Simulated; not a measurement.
# A hop: V_F in LiLuF₄

An F vacancy in LiLuF₄ (C2/c), in a supercell of 96 atoms with charge +1. A path for an F atom between two relaxed sites was found by the nudged elastic band method with three images, the highest of which climbs to the saddle (PBEsol). Points are images; the line only guides the eye.

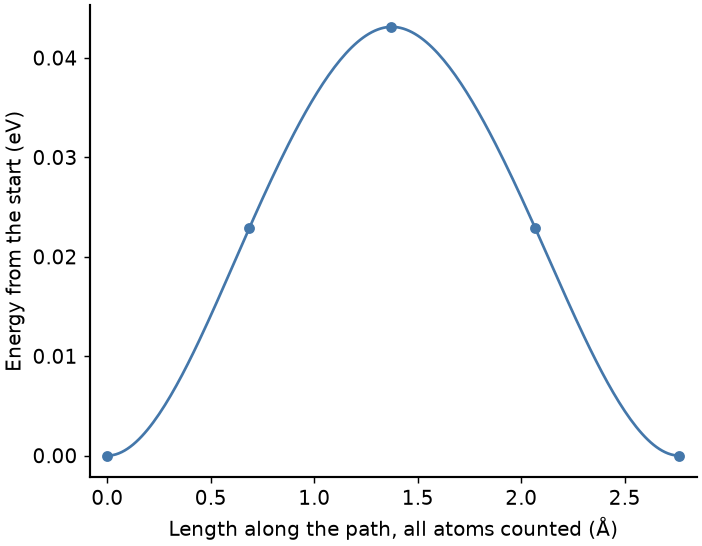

The barrier is 0.04 eV, the same both ways to within 0.01 eV. At the highest image the moving F atom is 2.09 Å from its nearest neighbour, a Lu atom, against 2.17 Å at the start. With an assumed attempt frequency of 10¹³ per second, that means about 2.9 × 10¹² hops per second at 400 K. Charged cells stand in a uniform background. The host's structure is taken as given; whether LiLuF₄ has it at room conditions isn't tested.

Values given without a source come from calculations.

Run time: 19 s on 1 × NVIDIA GB200 (shared by up to 2 runs) with 32 threads of Arm Neoverse V2, shared host (nudged elastic band, PBEsol, Li16Lu16F63, 95 atoms, charge +1, k-mesh 1×1×1, cutoff 420 eV).
